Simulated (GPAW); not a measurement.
# How C absorbs and reflects light

Wanted: where C starts to absorb, how strongly, and its refractive index.

Program: GPAW 26.7.0. Level of theory: DFT, PBE, plane-wave PAW (GPAW data sets), scalar-relativistic, RPA, optical limit. Results are calculated unless marked as measured.

## (1) The starting structure

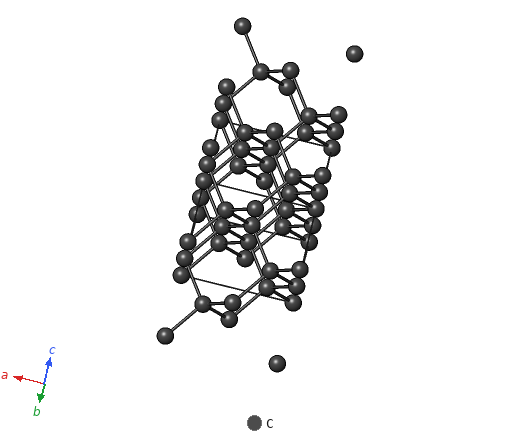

The starting structure, seen from a free direction (carbon dark grey). 1×2×2 cells are drawn. This picture shows the conventional cell, with its axes. Bonds to atoms that aren't drawn are left out. Some periodic images of atoms are drawn too.

## (2) Ground state

First the ground state: is it a metal or has it a gap?

This step: DFT, PBE, plane-wave PAW (GPAW data sets), scalar-relativistic, ground state (GPAW 26.7.0).

File gs.py:

```python
from ase import Atoms
from ase.dft.bandgap import bandgap
from gpaw import GPAW, PW, FermiDirac

atoms = Atoms(['C', 'C'],
              cell=[[0.000000000000, 1.783370000000, 1.783370000000],
                    [1.783370000000, 0.000000000000, 1.783370000000],
                    [1.783370000000, 1.783370000000, 0.000000000000]],
              scaled_positions=[[0.750000000000, 0.750000000000, 0.750000000000],
                                [0.500000000000, 0.500000000000, 0.500000000000]],
              pbc=[True, True, True])
atoms.calc = GPAW(mode=PW(550), xc='PBE', kpts={'size': (11, 11, 11), 'gamma': True},
                  occupations=FermiDirac(0.05), maxiter=150, txt='gs.txt')
print('energy (eV)', atoms.get_potential_energy())
print('Fermi level (eV)', atoms.calc.get_fermi_level())
print('valence electrons', atoms.calc.get_number_of_electrons())
print('gap (eV)', bandgap(atoms.calc, output=None)[0])
print('direct gap (eV)', bandgap(atoms.calc, direct=True, output=None)[0])
atoms.calc.write('gs.gpw')
```

Started as:

```console
$ OMP_NUM_THREADS=1 python gs.py
```

Numbers of over 12 decimals in the logs are rounded to 6 here.

Output:

```text
__  _  _
 | _ |_)|_||  |
 |__||  | ||/\| - 26.7.0

Versions:
  Python: 3.12.14
  ASE:    3.29.0
  Numpy:  2.5.5
  Scipy:  1.18.1
  Libxc:  7.0.0

Input parameters:
  mode=PW(ecut=550.0),
  kpts=MonkhorstPack(size=(11, 11, 11), gamma=True),
  maxiter=150,
  occupations=Occupations(name='fermi-dirac', width=0.05, fixmagmom=False),
  xc=XC(name='PBE')

Diagonalizing LCAO Hamiltonian
Converting LCAO to pw mode

          C
       C

Atoms  # Å, Bohr magnetons
|   | symbol |        x |        y |        z |    initial magnetic moments |
| 0 |      C | 2.675055 | 2.675055 | 2.675055 | ( 0.0000,  0.0000,  0.0000) |
| 1 |      C | 1.783370 | 1.783370 | 1.783370 | ( 0.0000,  0.0000,  0.0000) |

Unit cell  # Å
| periodic |        x |        y |        z |  lengths |    angles |
|      yes | 0.000000 | 1.783370 | 1.783370 | 2.522066 | 60.000000 |
|      yes | 1.783370 | 0.000000 | 1.783370 | 2.522066 | 60.000000 |
|      yes | 1.783370 | 1.783370 | 0.000000 | 2.522066 | 60.000000 |

Number of symmetries: 24
Symmetry operations  # r_c * U_cc + t_c -> r_c
|    | kind |            matrix            |
|  0 |  E   |  1, 0, 0,  0, 1, 0,  0, 0, 1 |
|  1 |  σ   |  1, 0, 0,  0, 0, 1,  0, 1, 0 |
|  2 |  σ   |  1, 0,-1,  0, 1,-1,  0, 0,-1 |
|  3 |  C3  |  1, 0,-1,  0, 0,-1,  0, 1,-1 |
|  4 |  C3  |  1,-1, 0,  0,-1, 1,  0,-1, 0 |
|  5 |  σ   |  1,-1, 0,  0,-1, 0,  0,-1, 1 |
|  6 |  σ   |  0, 1, 0,  1, 0, 0,  0, 0, 1 |
|  7 |  C3  |  0, 1, 0,  0, 0, 1,  1, 0, 0 |
|  8 |  C2  |  0, 1,-1,  1, 0,-1,  0, 0,-1 |
|  9 |  S4  |  0, 1,-1,  0, 0,-1,  1, 0,-1 |
| 10 |  C3  |  0, 0, 1,  1, 0, 0,  0, 1, 0 |
| 11 |  σ   |  0, 0, 1,  0, 1, 0,  1, 0, 0 |
| 12 |  S4  |  0, 0,-1,  1, 0,-1,  0, 1,-1 |
| 13 |  C3  |  0, 0,-1,  0, 1,-1,  1, 0,-1 |
| 14 |  S4  |  0,-1, 1,  1,-1, 0,  0,-1, 0 |
| 15 |  C2  |  0,-1, 1,  0,-1, 0,  1,-1, 0 |
| 16 |  C3  |  0,-1, 0,  1,-1, 0,  0,-1, 1 |
| 17 |  S4  |  0,-1, 0,  0,-1, 1,  1,-1, 0 |
| 18 |  S4  | -1, 1, 0, -1, 0, 1, -1, 0, 0 |
| 19 |  C3  | -1, 1, 0, -1, 0, 0, -1, 0, 1 |
| 20 |  C3  | -1, 0, 1, -1, 1, 0, -1, 0, 0 |
| 21 |  S4  | -1, 0, 1, -1, 0, 0, -1, 1, 0 |
| 22 |  σ   | -1, 0, 0, -1, 1, 0, -1, 0, 1 |
| 23 |  C2  | -1, 0, 0, -1, 0, 1, -1, 1, 0 |

BZ-sampling:
  Number of BZ points: 1331
  Number of IBZ points: 56

  Monkhorst-Pack size: [11, 11, 11]
  Monkhorst-Pack shift: [0, 0, 0]

K-points  # in reciprocal-cell coordinates
|     |                                coordinates |     weight |
|   0 | (  0.00000000,   0.00000000,   0.00000000) | 0.00075131 |
|   1 | (  0.09090909,   0.09090909,   0.00000000) | 0.00450789 |
|   2 | (  0.09090909,   0.09090909,   0.09090909) | 0.00601052 |
|   3 | (  0.18181818,   0.09090909,   0.09090909) | 0.00901578 |
|   4 | (  0.18181818,   0.18181818,   0.00000000) | 0.00450789 |
|   5 | (  0.18181818,   0.18181818,   0.09090909) | 0.01803156 |
|   6 | (  0.18181818,   0.18181818,   0.18181818) | 0.00601052 |
|   7 | (  0.27272727,   0.18181818,   0.09090909) | 0.01803156 |
|   8 | (  0.27272727,   0.18181818,   0.18181818) | 0.01803156 |
|   9 | (  0.27272727,   0.27272727,   0.00000000) | 0.00450789 |
| ... |                                            |            |
|  55 | (  0.45454545,   0.45454545,   0.45454545) | 0.00601052 |

Plane wave coefficients: 338
Cutoff: 550.0 eV

Spin-components: 1 (collinear spins)
Bands:           8
Projectors:      10
Spin-degeneracy: 2
Datatype:        complex128

Parallelization:
  kpt:    1
  domain: 1
  band:   1

Density:
  Valence electrons: 8.0
  Components: 1
  Grid points: [14 14 14]
  Charge: 0.0  # |e|

Potential:
  Grid points: [14 14 14]

species:
  C:
    name:    Carbon
    id:
    Z:       6.0
    valence: 4
    core:    2
    charge:  0.0  # [|e|]
    compensation charges:
      type: gauss
      rc: 0.20  # [Å]
      lmax: 2
    cutoffs:
      filter: 1.14  # [Å]
      core: 1.14  # [Å]
    projectors
    | kind |    occ | energy [eV] | rcut [Å] |
    |   2s |  2.000 |     -13.751 |    0.635 |
    |   2p |  2.000 |      -5.284 |    0.635 |
    |    s |        |      13.461 |    0.635 |
    |    p |        |      21.927 |    0.635 |
    |    d |        |       0.000 |    0.635 |

    Using partial waves for C as LCAO basis

Reference energy: -2055.256231  # eV

eigensolver:
  PPCG
  Converge bands: occupied
  niter=2

density mixing:
  MSR1-Mixer
  Pratt-step length: 0.05
  Maximum mixing coefficient: 0.75
  Old densities: 10
  SVD Regularization: 0.005
  Good broyden scale: 1.0
  Trust region scale: 1.0
  Backstep threshold: 4.0
  History deletion threshold: 6.0
  Fourier metric: weight=20.0, sigma=0.015

occupation numbers:
  Fermi-Dirac:
    width: 0.0500  # eV

poisson solver:
  ecut: 4400.0  # eV

xc functional:
  name: PBE with 2 nearest neighbor stencil

convergence criteria:
- Maximum [total energy] change in last 3 cyles: 0.0005 eV / valence electron
- Maximum integral of absolute [dens]ity change: 0.0001 electrons / valence electron
- Maximum integral of absolute [eigenst]ate change: 4e-08 eV^2 / valence electron
maximum number of iterations: 150

SCF iterations
|iter     |      energy | eigst |  dens |
|iter:   1||  -18.672081 | +0.06 |       |
|iter:   2||  -18.603871 | -2.64 | -0.80 |
|iter:   3||  -18.181780 | -1.41 | -0.83 |
|iter:   4||  -18.177685 | -2.51 | -1.48 |
|iter:   5||  -18.178293 | -4.43 | -2.22 |
|iter:   6||  -18.178296c| -6.36 | -3.32 |
|iter:   7||  -18.178296c| -7.91c| -4.06c|

Converged in 7 steps
SCF loop duration: 2.954 s (0.422 s/step)
Energy contributions relative to reference atoms: (reference = -2055.256231)

Energy contributions:
  Kinetic:          16.608066
  Coulomb:         -15.660514
  Zero:              0.029109
  External:          0.000000
  Xc:              -19.154958
  Entropy:          -0.000000
  Spinorbit:         0.000000
  ----------------------------
  Free energy:     -18.178296
  Extrapolated:    -18.178296

dipole moment: (2.140928, 2.140928, 2.140928)  # |e|*Ang

Fermi level: 13.851
Eigenvalues  # (at kpt = [0.000, 0.000, 0.000])
| band index |      eig [eV] | occ [0-2] |
|          0 |        -9.413 |     2.000 |
|          1 |        12.065 |     2.000 |
|          2 |        12.065 |     2.000 |
|          3 |        12.065 |     2.000 |
|          4 |        17.664 |     0.000 |
|          5 |        17.664 |     0.000 |
|          6 |        17.664 |     0.000 |
|          7 |        25.407 |     0.000 |

Gap: 4.132 eV
Transition (v -> c):
  (s=0, k=0, n=3, [0.00, 0.00, 0.00]) -> (s=0, k=20, n=4, [0.36, 0.36, 0.00])
Direct/indirect transitions are different
Direct gap: 5.599 eV
Transition at: (s=0, k=0, n=3, [0.00, 0.00, 0.00])

--- standard output ---
energy (eV) -18.178296
Fermi level (eV) 13.851386
valence electrons 8.0
gap (eV) 4.132479
direct gap (eV) 5.598950
```

The job ended after 4.9 s (1 thread of Arm Neoverse V1, shared host; peak memory 0.12 GiB).

This step gave:

| Property | Result |
| --- | --- |
| energy | -18.18 eV |
| Fermi energy | 13.85 eV |
| gap on the k-mesh | 4.132 eV |
| direct gap on the mesh | 5.599 eV |
| electrons | 8 |

There is a gap, 4.13 eV on this mesh (points off the mesh can give less), so no carriers' term is needed.

## (3) Bands for the response

The response needs many more empty bands than the density does.

This step: DFT, PBE, plane-wave PAW (GPAW data sets), scalar-relativistic, bands at fixed density (GPAW 26.7.0).

File nscf.py:

```python
from ase.dft.bandgap import bandgap
from gpaw import GPAW, FermiDirac

calc = GPAW('gs.gpw').fixed_density(kpts={'size': (17, 17, 17), 'gamma': True}, nbands=20, convergence={'bands': 14},
                                    occupations=FermiDirac(0.001), txt='nscf.txt')
print('gap (eV)', bandgap(calc, output=None)[0])
print('direct gap (eV)', bandgap(calc, direct=True, output=None)[0])
print('top band over the Fermi level (eV)', min(calc.get_eigenvalues(kpt=k)[13] for k in range(len(calc.get_ibz_k_points()))) - calc.get_fermi_level())
calc.write('full.gpw', mode='all')
```

Started as:

```console
$ OMP_NUM_THREADS=1 python nscf.py
```

Output:

```text
Diagonalizing LCAO Hamiltonian
Converting LCAO to pw mode
convergence criteria:
- Maximum integral of absolute [eigenst]ate change: 4e-08 eV^2 / valence electron
maximum number of iterations: 150

SCF iterations
|iter     |      energy | eigst |  dens |
|iter:   1||             | +2.92 |       |
|iter:   2||             | +1.25 |       |
|iter:   3||             | -1.03 |       |
|iter:   4||             | -2.75 |       |
|iter:   5||             | -4.94 |       |
|iter:   6||             | -6.55 |       |
|iter:   7||             | -7.81c|       |
SCF steps: 7
  __  _  _
 | _ |_)|_||  |
 |__||  | ||/\| - 26.7.0

Versions:
  Python: 3.12.14
  ASE:    3.29.0
  Numpy:  2.5.5
  Scipy:  1.18.1
  Libxc:  7.0.0

Input parameters:
  mode=PW(ecut=550.0),
  convergence={'bands': 14},
  gpts=array([14, 14, 14]),
  kpts=MonkhorstPack(size=(17, 17, 17), gamma=True),
  maxiter=150,
  nbands=20,
  occupations=Occupations(name='fermi-dirac', width=0.001, fixmagmom=False),
  parallel={},
  xc=XC(name='PBE')

--- standard output ---
gap (eV) 4.135627
direct gap (eV) 5.598950
top band over the Fermi level (eV) 25.762704
```

Run time: 18 s. Hardware: 1 thread; peak memory 0.15 GiB.

This step gave:

```
gap on the k-mesh : 4.136 eV
```

(Continued in part 2 of 2.)

[Machine, clock and banner lines and Python warnings are left out of the logs.]

[Logs are printed without paths, hosts, clocks, repeated set-up lines and the standing remarks that a program may print on its own settings, such as how far it seeks lower states.]

[Hosts, paths, dates, database ids (printed as entryN), source tags and the programs' standing remarks are cut or masked in the printed files.]
